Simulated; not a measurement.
# The self-interstitial S_i (6-fold void) in MgS (F-43m) at charge −1

One charge state (−1) of a self-interstitial in MgS (F-43m), run in a cell of 54 host atoms with 1 S put in.

Main program and level: unnamed code; plane-wave PAW DFT, r2SCAN; relaxation and single points of a defect supercell at fixed charge in a uniform background.

### Step 1. The structure

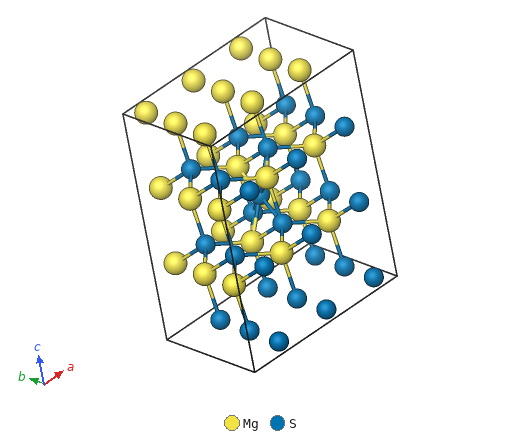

The starting structure, seen slightly off an axis (magnesium yellow, sulfur blue). Bonds to atoms that aren't drawn are left out.

The cell holds 55 atoms: 27 Mg and 28 S. Cell: a = 12.014 Å, b = 12.014 Å, c = 12.014 Å, α = 60.0°, β = 60.0°, γ = 60.0°. It derives from MgS (space group F-43m). Nearest the centre at fractional (0.708, 0.208, 0.208): S55 at 0.00 Å, S38 at 2.35 Å, Mg39 at 2.35 Å, Mg43 at 2.35 Å, S44 at 2.35 Å, S40 at 2.35 Å, Mg45 at 2.35 Å, S26 at 3.68 Å. The cell carries charge −1.

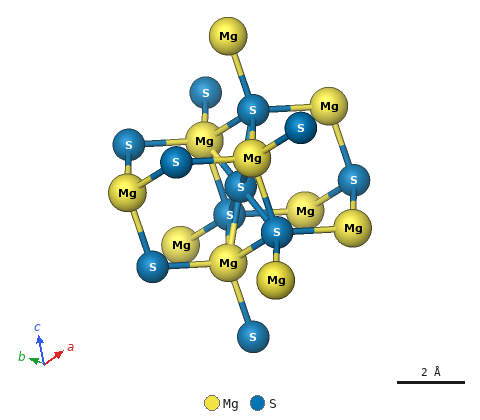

The atoms within 5 Å of the centre.

Structure file:

```xyz
55
Lattice="0.0000 8.4952 8.4952 8.4952 0.0000 8.4952 8.4952 8.4952 0.0000" Properties=species:S:1:pos:R:3 pbc="T T T"
Mg    0.0000    0.0000    0.0000
S     1.4159    1.4159    1.4159
Mg    2.8317    2.8317    0.0000
S     4.2476    4.2476    1.4159
Mg    5.6634    5.6634    0.0000
S     7.0793    7.0793    1.4159
Mg    2.8317    0.0000    2.8317
S     4.2476    1.4159    4.2476
Mg    5.6634    2.8317    2.8317
S     7.0793    4.2476    4.2476
Mg    8.4952    5.6634    2.8317
S     9.9110    7.0793    4.2476
Mg    5.6634    0.0000    5.6634
S     7.0793    1.4159    7.0793
Mg    8.4952    2.8317    5.6634
S     9.9110    4.2476    7.0793
Mg   11.3269    5.6634    5.6634
S    12.7427    7.0793    7.0793
Mg    0.0000    2.8317    2.8317
S     1.4159    4.2476    4.2476
Mg    2.8317    5.6634    2.8317
S     4.2476    7.0793    4.2476
Mg    5.6634    8.4952    2.8317
S     7.0793    9.9110    4.2476
Mg    2.8317    2.8317    5.6634
S     4.2476    4.2476    7.0793
Mg    5.6634    5.6634    5.6634
S     7.0793    7.0793    7.0793
Mg    8.4952    8.4952    5.6634
S     9.9110    9.9110    7.0793
Mg    5.6634    2.8317    8.4952
S     7.0793    4.2476    9.9110
Mg    8.4952    5.6634    8.4952
S     9.9110    7.0793    9.9110
Mg   11.3269    8.4952    8.4952
S    12.7427    9.9110    9.9110
Mg    0.0000    5.6634    5.6634
S     1.4159    7.0793    7.0793
Mg    2.8317    8.4952    5.6634
S     4.2476    9.9110    7.0793
Mg    5.6634   11.3269    5.6634
S     7.0793   12.7427    7.0793
Mg    2.8317    5.6634    8.4952
S     4.2476    7.0793    9.9110
Mg    5.6634    8.4952    8.4952
S     7.0793    9.9110    9.9110
Mg    8.4952   11.3269    8.4952
S     9.9110   12.7427    9.9110
Mg    5.6634    5.6634   11.3269
S     7.0793    7.0793   12.7427
Mg    8.4952    8.4952   11.3269
S     9.9110    9.9110   12.7427
Mg   11.3269   11.3269   11.3269
S    12.7427   12.7427   12.7427
S     3.5396    7.7872    7.7872
```

Screening for the image-charge correction: ε∞ = 4.14, ε0 = 6.73, computed on the host (DFPT, PBEsol, on the r2SCAN cell), and a cell off the functional's own equilibrium shifts the ionic part.

The cell's shortest repeat is 12.0 Å.

Spin is on, and the cell's moment is fixed at 1 μB.

### Step 2. Relaxing the atoms, r2SCAN

Random displacements of about 0.05 Å break the site symmetry at the start, so that the relaxation can reach a distorted minimum if there is one. Forces are taken at one point at (¼, ¼, ¼). The cell holds 1 electron more than the neutral one, with a uniform background that keeps it neutral on the whole. The electron count is odd, so at least one spin is unpaired; this run locks the moment at 1 μB.

The input, qm1_M1.relax/input.yaml:

```yaml
crystal:
  lattice:
    - [0.0, 2.83172021, 2.83172021]
    - [2.83172021, 0.0, 2.83172021]
    - [2.83172021, 2.83172021, 0.0]
  atoms:
    - { symbol: Mg, position: [0.0, 0.0, 0.0] }
    - { symbol: S, position: [0.25, 0.25, 0.25] }
  supercell: [3, 3, 3]
  defects:
    - { interstitial: { symbol: S, position: [0.708333, 0.208333, 0.208333] } }
total_charge: -1
basis:
  ecutwfc: 500
  xc_grid: 2
hamiltonian:
  xc: r2scan
  pseudopotentials: { kind: paw, paw: { folder: soft_1 } }
kpoints:
  mp_grid: { grid: [1, 1, 1], shift: [0.25, 0.25, 0.25] }
magnetization:
  spin_polarized: true
  initial_magnetization: 1
  spin_locking: { lock_magnetization: hard }
scf:
  occupations: { method: fixed }
  max_iter: 60
output:
  forces: true
  charged_corrections: { epsilon: 4.14, static_epsilon: 6.73 }
relax:
  f_tol: 0.02
  max_steps: 80
  random_displacement: { amplitude: 0.05, seed: 429 }
checkpoint:
  write: "../qm1_M1.relax.run"
  compress: false
  write_wavefunctions: true
  write_every: 100000
```

On the command line:

```
$ dft run input.yaml --threads 4 --pin off --max-ram 15073MiB --backend cpu --events-out ev --progress --plain --runs-dir out
```

Numbers of over 12 decimals in the logs are rounded to 6 here.

What it wrote:

```text
[... repeated set-up lines and file paths are left out, and long positions are rounded to six places ...]
Warning: This run holds its total moment fixed (magnetization.spin_locking.lock_magnetization: hard) and mixes its density by anderson or broyden (scf.mixing.algorithm, typed or taken by auto). [...]
Engine: dft, aarch64-unknown-linux-gnu
Pseudopotentials: kind: paw
Pseudopotential: Mg, paw, valence charge 10, recommended cutoff 500 eV (meta_gga), soft_1/Mg.paw
Pseudopotential: S, paw, valence charge 6, recommended cutoff 500 eV (meta_gga), soft_1/S.paw
Functional definition: r2SCAN
  parameter k0 = 0.174
  parameter k1 = 0.065
  parameter a1 = 4.9479
  exchange = r2scan_x(k0 = k0, k1 = k1, a1 = a1)
  correlation = r2scan_c
Crystal: 55 atoms, lattice volume = 1226.153 Å³
Basis set: ecut = 500 eV, 30923 PW (Γ), exchange–correlation on 180×180×180 points (8 copies of the dense FFT grid, shifted against one another)
Bands: 275, of which v1, the nominal top of the filled ones, is band 220 counted from 1 (219 counted from 0)
Symmetry: 1 space group operations
k-points: 1
Non-local potential: Mg, projectors of the file, l = 0: 3, l = 1: 2, l = 2: 1
Non-local potential: S, projectors of the file, l = 0: 2, l = 1: 2, l = 2: 1
PAW form: soft (Blöchl's): semilocal exchange-correlation on the pseudo side does not see the compensation charge
PAW frozen core: Mg, regenerated for the run's functional (the file was generated under x = pbe(κ = 0.804, μ = 0.219515), c = pbe(β = 0.066725))
PAW frozen core: S, regenerated for the run's functional (the file was generated under x = pbe(κ = 0.804, μ = 0.219515), c = pbe(β = 0.066725))
PAW one-centre angular grid: Mg, 302 points (default); XC on 224 Gauss nodes
PAW one-centre angular grid: S, 302 points (default); XC on 160 Gauss nodes
Initial density: superposition of atomic densities (chi_scale 0.1, normalization cell, long waves kept (reshape's long-wave potential 0.16 eV rms))
Starting moments: Σ|m| = 1 μB on 55 of 55 sites
Initial wavefunctions: pseudopotential atomic-orbital guess
Functional: x = r2scan, c = r2scan; τ floored in thin density (d = 2e-4 eV/Å³)
SCF iter   1: F=—  HF=-77448.563738 eV  |F-HF|=—  |Δ(HF+E_count)|=         —  Δρ=2.03e-2 (↑1.85e-2 ↓2.03e-2)  dr2=1.67e1  dr2_τ=1.20e-1  dr2_m=1.10e-1  M=1.000 μB ∫|m|=1.041 μB  β_m=1.20  ethr=3.10e-3  ⟨swp⟩=5.0  Hψ=1658  notcnv=0  defer=102
preconditioner: auto → Resta (q_TF=auto, 2.299 Å⁻¹)  ε∞=3.2  [insulator: Δε(μ)=0.232 eV  Ē_g=10.696 eV  n_scr=258 (ndim 8)  ℏωp=15.8 eV  f_vac=0.000  ε∞_Penn≈3.2]
spin=Collinear: Resta preconditioning applied to the charge; magnetization (m = ρ↑ − ρ↓) channel mixes plain (no charge-response kernel on spin).
SCF iter   2: F=—  HF=-77449.508169 eV  |F-HF|=—  |Δ(HF+E_count)|=   9.44e-1  Δρ=1.37e-2 (↑1.37e-2 ↓1.34e-2)  dr2=8.75e0  dr2_τ=2.94e-2  dr2_m=2.49e-3  M=1.000 μB ∫|m|=1.168 μB  β_m=1.20  ethr=3.10e-3  ⟨swp⟩=2.5  Hψ=761  notcnv=0  defer=105  κ⁻¹=1.0e0(r=1)
SCF iter   3: F=—  HF=-77451.043726 eV  |F-HF|=—  |Δ(HF+E_count)|=    1.54e0  Δρ=3.96e-3 (↑3.96e-3 ↓3.96e-3)  dr2=7.08e-1  dr2_τ=4.95e-3  dr2_m=1.11e-2  M=1.000 μB ∫|m|=1.266 μB  β_m=1.20  ethr=1.99e-3  ⟨swp⟩=2.5  Hψ=778  notcnv=0  defer=106  κ⁻¹=3.8e-2(r=2)
SCF iter   4: F=—  HF=-77451.401234 eV  |F-HF|=—  |Δ(HF+E_count)|=   3.58e-1  Δρ=2.63e-3 (↑2.34e-3 ↓2.63e-3)  dr2=2.13e-1  dr2_τ=1.33e-3  dr2_m=1.64e-3  M=1.000 μB ∫|m|=1.214 μB  β_m=1.20  ethr=1.61e-4  ⟨swp⟩=2.5  Hψ=817  notcnv=0  defer=106  κ⁻¹=9.2e-3(r=3)
SCF iter   5: F=—  HF=-77451.418619 eV  |F-HF|=—  |Δ(HF+E_count)|=   1.74e-2  Δρ=8.85e-4 (↑8.85e-4 ↓7.61e-4)  dr2=2.75e-2  dr2_τ=2.01e-4  dr2_m=1.29e-3  M=1.000 μB ∫|m|=1.172 μB  β_m=1.20  ethr=4.85e-5  ⟨swp⟩=2.5  Hψ=889  notcnv=0  defer=107  κ⁻¹=3.3e-3(r=4)
SCF iter   6: F=—  HF=-77451.431934 eV  |F-HF|=—  |Δ(HF+E_count)|=   1.33e-2  Δρ=3.80e-4 (↑3.80e-4 ↓3.78e-4)  dr2=5.19e-3  dr2_τ=5.79e-5  dr2_m=3.99e-5  M=1.000 μB ∫|m|=1.181 μB  β_m=1.20  ethr=6.27e-6  ⟨swp⟩=2.5  Hψ=676  notcnv=0  defer=107  κ⁻¹=2.9e-4(r=5)
SCF iter   7: F=—  HF=-77451.435656 eV  |F-HF|=—  |Δ(HF+E_count)|=   3.72e-3  Δρ=2.12e-4 (↑2.12e-4 ↓2.10e-4)  dr2=1.49e-3  dr2_τ=1.41e-5  dr2_m=1.93e-5  M=1.000 μB ∫|m|=1.193 μB  β_m=1.20  ethr=1.18e-6  ⟨swp⟩=3.0  Hψ=726  notcnv=0  defer=107  κ⁻¹=7.8e-5(r=6)
SCF iter   8: F=—  HF=-77451.437355 eV  |F-HF|=—  |Δ(HF+E_count)|=   1.70e-3  Δρ=7.57e-5 (↑7.57e-5 ↓7.52e-5)  dr2=2.67e-4  dr2_τ=2.07e-6  dr2_m=2.42e-6  M=1.000 μB ∫|m|=1.189 μB  β_m=1.20  ethr=3.40e-7  ⟨swp⟩=2.0  Hψ=777  notcnv=0  defer=107  κ⁻¹=1.6e-5(r=7)
SCF iter   9: F=—  HF=-77451.437480 eV  |F-HF|=—  |Δ(HF+E_count)|=   1.26e-4  Δρ=3.06e-5 (↑3.06e-5 ↓3.05e-5)  dr2=3.80e-5  dr2_τ=2.60e-7  dr2_m=9.19e-7  M=1.000 μB ∫|m|=1.187 μB  β_m=1.20  ethr=6.07e-8  ⟨swp⟩=2.0  Hψ=671  notcnv=0  defer=107  κ⁻¹=5.3e-6(r=8)
SCF iter  10: F=—  HF=-77451.437501 eV  |F-HF|=—  |Δ(HF+E_count)|=   2.00e-5  Δρ=1.74e-5 (↑1.71e-5 ↓1.74e-5)  dr2=9.61e-6  dr2_τ=1.52e-7  dr2_m=6.49e-8  M=1.000 μB ∫|m|=1.188 μB  β_m=1.20  ethr=2.28e-9  ⟨swp⟩=5.0  Hψ=1590  notcnv=0  κ⁻¹=4.8e-7(r=8)
SCF iter  11: F=-77451.437513 eV  HF=-77451.437510 eV  |F-HF|=3.50e-6  |Δ(HF+E_count)|=   9.36e-6  Δρ=9.41e-6 (↑9.31e-6 ↓9.41e-6)  dr2=2.87e-6  dr2_τ=3.32e-8  dr2_m=4.17e-8  M=1.000 μB ∫|m|=1.188 μB  ethr=2.19e-9  ⟨swp⟩=4.0  Hψ=1632  notcnv=0
SCF 1 converged in 11 iterations: F = -77451.437513 eV  dr2 = 2.87e-6
  greatest PAW one-centre occupation: 1.000 electrons in one spin orbital (limit 2), on the Mg atom at site 42 (counted from 0), in its partial waves of l = 0
relax step   1: F+E_penalty+E_count = -77451.43751337 eV  Δ(F+E_penalty+E_count) = +0.000e0 eV  max|allowed force component| = 4.516e0 eV/Å  Δτ_max = 0.0000 Å  (11 SCF iters, dr2 threshold 1.00e-5 eV, accepted)
[... the SCF cycles and remarks between the steps are left out from here to the last step ...]
relax step   2: F+E_penalty+E_count = -77453.91488969 eV  Δ(F+E_penalty+E_count) = -2.477e0 eV  max|allowed force component| = 2.168e0 eV/Å  Δτ_max = 0.1992 Å  (8 SCF iters, dr2 threshold 1.00e-4 eV, accepted)
relax step   3: F+E_penalty+E_count = -77454.64607235 eV  Δ(F+E_penalty+E_count) = -7.312e-1 eV  max|allowed force component| = 1.516e0 eV/Å  Δτ_max = 0.2000 Å  (7 SCF iters, dr2 threshold 1.00e-4 eV, accepted)
relax step   4: F+E_penalty+E_count = -77455.05486859 eV  Δ(F+E_penalty+E_count) = -4.088e-1 eV  max|allowed force component| = 6.158e-1 eV/Å  Δτ_max = 0.1628 Å  (7 SCF iters, dr2 threshold 1.00e-4 eV, accepted)
[...]
SCF iter   2: F=—  HF=-77455.469085 eV  |F-HF|=—  |Δ(HF+E_count)|=   1.84e-3  Δρ=1.40e-4 (↑1.36e-4 ↓1.40e-4)  dr2=4.91e-4  dr2_τ=7.99e-6  dr2_m=2.58e-6  M=1.000 μB ∫|m|=1.177 μB  β_m=1.20  ethr=2.01e-7  ⟨swp⟩=3.0  Hψ=1114  notcnv=0  defer=107  κ⁻¹=1.0e0(r=1)
SCF iter   3: F=—  HF=-77455.469218 eV  |F-HF|=—  |Δ(HF+E_count)|=   1.33e-4  Δρ=8.43e-5 (↑8.25e-5 ↓8.43e-5)  dr2=1.86e-4  dr2_τ=2.97e-6  dr2_m=2.97e-7  M=1.000 μB ∫|m|=1.177 μB  β_m=1.20  ethr=1.12e-7  ⟨swp⟩=2.0  Hψ=844  notcnv=0  defer=105  κ⁻¹=6.6e-2(r=2)
SCF iter   4: F=—  HF=-77455.469308 eV  |F-HF|=—  |Δ(HF+E_count)|=   8.93e-5  Δρ=1.80e-5 (↑1.80e-5 ↓1.78e-5)  dr2=1.62e-5  dr2_τ=9.37e-8  dr2_m=3.87e-7  M=1.000 μB ∫|m|=1.177 μB  β_m=1.20  ethr=4.23e-8  ⟨swp⟩=2.0  Hψ=884  notcnv=0  defer=102  κ⁻¹=4.3e-3(r=3)
SCF iter   5: F=—  HF=-77455.469876 eV  |F-HF|=—  |Δ(HF+E_count)|=   5.68e-4  Δρ=1.03e-5 (↑1.03e-5 ↓8.89e-6)  dr2=5.25e-6  dr2_τ=2.85e-8  dr2_m=5.40e-8  M=1.000 μB ∫|m|=1.177 μB  β_m=1.20  ethr=3.68e-9  ⟨swp⟩=2.5  Hψ=844  notcnv=0  defer=102  κ⁻¹=2.2e-3(r=4)
SCF iter   6: F=—  HF=-77455.469877 eV  |F-HF|=—  |Δ(HF+E_count)|=   1.03e-6  Δρ=5.03e-6 (↑4.45e-6 ↓5.03e-6)  dr2=9.32e-7  dr2_τ=1.20e-8  dr2_m=3.21e-8  M=1.000 μB ∫|m|=1.177 μB  β_m=1.20  ethr=1.20e-9  ⟨swp⟩=2.0  Hψ=757  notcnv=0  defer=102  κ⁻¹=4.5e-4(r=5)
SCF iter   7: F=—  HF=-77455.469877 eV  |F-HF|=—  |Δ(HF+E_count)|=   3.86e-7  Δρ=2.66e-6 (↑2.66e-6 ↓2.51e-6)  dr2=3.07e-7  dr2_τ=2.57e-9  dr2_m=1.34e-9  M=1.000 μB ∫|m|=1.177 μB  β_m=1.20  ethr=2.12e-10  ⟨swp⟩=2.5  Hψ=683  notcnv=0  defer=102  κ⁻¹=9.1e-5(r=6)
SCF iter   8: F=—  HF=-77455.469877 eV  |F-HF|=—  |Δ(HF+E_count)|=   1.54e-7  Δρ=1.05e-6 (↑1.04e-6 ↓1.05e-6)  dr2=3.99e-8  dr2_τ=4.08e-10  dr2_m=1.33e-9  M=1.000 μB ∫|m|=1.177 μB  β_m=1.20  ethr=2.28e-11  ⟨swp⟩=3.0  Hψ=1849  notcnv=0  κ⁻¹=1.3e-5(r=7)
SCF iter   9: F=-77455.469877 eV  HF=-77455.469877 eV  |F-HF|=9.09e-9  |Δ(HF+E_count)|=   3.04e-8  Δρ=6.14e-7 (↑5.49e-7 ↓6.14e-7)  dr2=1.50e-8  dr2_τ=6.66e-11  dr2_m=1.42e-10  M=1.000 μB ∫|m|=1.177 μB  ethr=9.10e-12  ⟨swp⟩=4.0  Hψ=1340  notcnv=0
SCF 11 converged in 9 iterations: F = -77455.469877 eV  dr2 = 1.50e-8
relax step  11: F+E_penalty+E_count = -77455.46987732 eV  Δ(F+E_penalty+E_count) = -7.386e-4 eV  max|allowed force component| = 9.521e-3 eV/Å  Δτ_max = 0.0131 Å  (9 SCF iters, accepted)
NSCF: frozen V_eff on 1 k-points
the band table was solved once a step of the walk had ended and its energy, with any forces and stress, was formed, with the checks that follow a solve (2709 applications of the Hamiltonian). They found nothing against the state; [...]
iter 1 solved again at ethr=3.42e-12 eV; its pass at ethr=3.10e-3 eV (dr2=1.50e-8 eV) is discarded
SCF iter   1: F=—  HF=-77455.469877 eV  |F-HF|=—  |Δ(HF+E_count)|=         —  Δρ=6.14e-7 (↑5.49e-7 ↓6.14e-7)  dr2=1.50e-8  dr2_τ=6.64e-11  dr2_m=1.43e-10  M=1.000 μB ∫|m|=1.177 μB  β_m=1.20  ethr=3.42e-12  ⟨swp⟩=1.0  Hψ=1532  notcnv=0
SCF iter   2: F=-77455.469877 eV  HF=-77455.469877 eV  |F-HF|=6.21e-9  |Δ(HF+E_count)|=   4.93e-9  Δρ=4.32e-7 (↑4.32e-7 ↓4.19e-7)  dr2=8.06e-9  dr2_τ=3.45e-11  dr2_m=8.56e-12  M=1.000 μB ∫|m|=1.177 μB  ethr=3.41e-12  ⟨swp⟩=3.0  Hψ=1165  notcnv=0
SCF 12 converged in 2 iterations: F = -77455.469877 eV  dr2 = 8.06e-9
NSCF: frozen V_eff on 1 k-points
the band table was solved once a step of the walk had ended and its energy, with any forces and stress, was formed, with the checks that follow a solve (1823 applications of the Hamiltonian). They found nothing against the state; [...]
SCF converged after 2 iterations
Stability not checked: this state was not tested for a lower state beside it, because the mixer in use, unlike msr1, does not test its closes by its own steps (another_mixer; see scf.mixing.algorithm and scf.lower_state_search)
Magnetization: 1.0000 μB (220.0000 up, 219.0000 down)
Absolute magnetization: 1.1741 μB (∫|ρ↑−ρ↓|, with the PAW one-centre terms)
Spin contamination: 0.0059 ħ² per cell (⟨S²⟩ above its minimum at these occupations)
Per-site moments (μB) at R_I (Å): [(2.6676901920973806e-5, 0.983845), (-0.000363277, 1.006135), (0.000284804, 0.984256), [... 52 left out ...]
Free energy (F): -77455.469877 eV
Harris-Foulkes:  -77455.469877 eV  (|F-HF|=6.21e-9)
Internal energy: -77455.469877 eV  (E = F + TS)
E sigma→0 (E₀):  -77455.469877 eV
Fermi energy:    4.806855 (↑ 4.806855, ↓ 4.253294) eV
--- Per-component energies (eV) ---
  E_band       = -10405.924684
  E_kinetic    = 4903.404938
  E_local      = -53636.024863  (includes V_loc(G=0)·N_el)
  E_nonlocal   = 6227.149268
  E_hartree    = 18659.017591
  E_xc         = -3070.448785
  E_vxc        = -3525.348497  (∫ρ·V_xc dr)
  E_paw        = -25508.782370  (= ΣΔE_a)
  E_vpaw       = -1876.078184  (= ΣTr[D̂ρ^β])
  E_aug_tail   = -0.000565  (compensation charges beyond the density's cutoff)
  E_vtau       = 182.937924  (kinetic-family band-sum trace: ∫τ·v_τ [+ j·A + Jᵃ·Aᵃ] dr)
  E_ewald      = -25026.004005
  E_core_change = -3.781086  (= ΣΔE_core)
  E_smearing   = -0.000000  (= −TS)
  E_closure    = 0.000000  (closes the sum)
  E_deformation_potential = -10.633752  (in the stress; not in F)
  Σ components = -77455.469877   (vs F -77455.469877, Δ=0.00e0)
--- Forces (eV/Å), atoms counted from 1 ---
  atom   1  Mg     0.00146751    -0.00034715    -0.00064824
  atom   2  S     -0.00077412     0.00082915    -0.00099151
  [... 19 atoms left out ...]
  atom  22  S      0.00033940     0.00016555     0.00357259
  [... 3 atoms left out ...]
  atom  26  S     -0.00135079    -0.00068406     0.00085568
  [... 11 atoms left out ...]
  atom  38  S      0.00021057    -0.00007523     0.00026654
  atom  39  Mg    -0.00100848    -0.00073350     0.00130999
  atom  40  S      0.00033194    -0.00100423     0.00080895
  [... 2 atoms left out ...]
  atom  43  Mg    -0.00053170     0.00081980     0.00121618
  atom  44  S      0.00044724     0.00146268    -0.00917305
  atom  45  Mg    -0.00106798    -0.00078855     0.00000224
  [... 9 atoms left out ...]
  atom  55  S     -0.00233792     0.00141835     0.00925499
  max |Σ_I F_I| component: 1.91e-2 eV/Å
--- Charged-cell corrections in eV (Makov–Payne, q = -1.000 e, ε = 6.730) ---
  F (periodic)     = -77455.469877  (uncorrected; the corrections below are reported, never added to it)
  E_corr1          = +0.288690  (monopole, q²α_M/2εL)
  F Makov-Payne    = -77455.181188  (F + E_corr1; no measured alignment; for a localised charge, not one spread in a band: unchecked)
  no potential alignment in this run, which stands beside a crystal: run the host's input off dft write-host-input, and read the two finished runs by dft place-levels (neither reads a slab, a wire or a sheet, whose cell leaves a vacuum)
--- Band table (eV) ---
  k-point 0 ↑: bands = ["-73.7402", "-73.7399", "-73.7362", "-73.7183", [... 267 left out ...] "11.2867", "11.3034", "11.3821", "11.4001"]
  k-point 0 ↓: bands = ["-73.7402", "-73.7399", "-73.7362", "-73.7184", [... 267 left out ...] "11.2925", "11.3078", "11.3975", "11.4087"]
--- Relaxed structure (11 steps of the walk, 11 accepted, 0 SCFs on fresh bases) ---
  F+E_penalty+E_count = -77455.46987732 eV   max|allowed force component| = 9.521e-3 eV/Å
  atoms:
    - { symbol: Mg, position: [0.004715, -0.004033, -0.006223] }
    - { symbol: S, position: [0.079551, 0.075531, 0.091047] }
    [... 19 atoms left out ...]
    - { symbol: S, position: [0.421662, 0.084680, 0.415403] }
    [... 3 atoms left out ...]
    - { symbol: S, position: [0.406869, 0.425080, 0.064151] }
    [... 11 atoms left out ...]
    - { symbol: S, position: [0.762279, 0.069818, 0.064199] }
    - { symbol: Mg, position: [0.675585, 0.027376, 0.316040] }
    - { symbol: S, position: [0.762709, 0.060411, 0.446600] }
    [... 2 atoms left out ...]
    - { symbol: Mg, position: [0.663489, 0.326371, -0.011666] }
    - { symbol: S, position: [0.769296, 0.431927, 0.029883] }
    - { symbol: Mg, position: [0.648854, 0.311919, 0.383862] }
    [... 9 atoms left out ...]
    - { symbol: S, position: [0.619623, 0.283034, 0.224120] }
```

Elapsed: 11 min, on 4 threads of Arm Neoverse V1, shared host; peak memory 5 GiB.

(Continued in part 2 of 2.)

[Logs are printed without paths, hosts, clocks, repeated set-up lines and the standing remarks that a program may print on its own settings, such as how far it seeks lower states.]

[Hosts, paths, dates, database ids (printed as entryN), source tags and the programs' standing remarks are cut or masked in the printed files.]

[A defect's name tells the site on which it was built; relaxed atoms can leave that site.]

[For some hosts the program warned that the k-mesh of the response run may be too coarse for force constants and the static dielectric constant; such warnings are not shown here.]
